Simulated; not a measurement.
# Zone-centre vibrations of Cu₂O

Cuprite (Cu₂O, space group Pn3̄m, No. 224), with a = 4.222 Å. The modes were computed with PBEsol by linear response (a plane-wave cutoff of 420 eV and 8 × 8 × 8 k-points), at the computed lattice constants. Each line is drawn with a width of 6 cm⁻¹, chosen for the plot; the lines are those of transverse modes, and the longitudinal ones of polar modes lie higher.

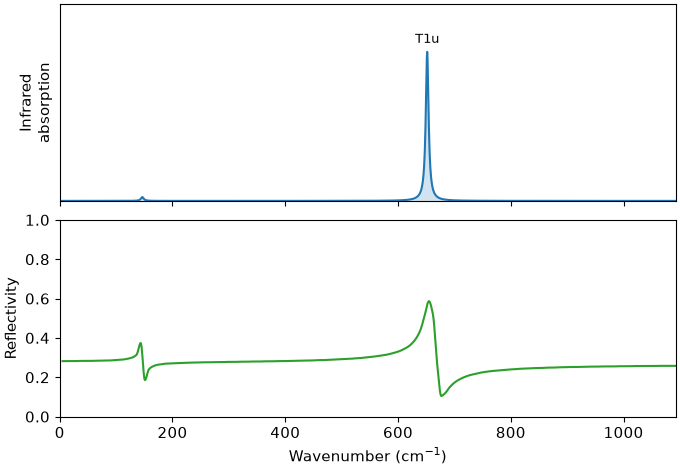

Of the 18 modes at the zone centre three are acoustic. The other 15 lie at six frequencies. In the infrared spectrum the T1u mode at 651.7 cm⁻¹ stands out. The vibrations raise the dielectric constant from 9.75 (electrons alone) to 10.67. The reflectivity treats each mode as an oscillator whose damping is assumed to be 2 % of its frequency.

| frequency (cm⁻¹) | modes | symmetry | infrared (strongest = 100) |
| --- | --- | --- | --- |
| 68.2 | 3 | T2u | 0 |
| 84.0 | 2 | Eu | 0 |
| 146.5 | 3 | T1u | 2.5 |
| 359.1 | 1 | A2u | 0 |
| 532.4 | 3 | T2g | 0 |
| 651.7 | 3 | T1u | 100 |

Measured cost: 20 s on 1 × NVIDIA GB200 with 16 threads of Arm Neoverse V2, shared host (DFPT phonons, PBEsol, Cu2O, 6 atoms, k-mesh 8×8×8, cutoff 420 eV).
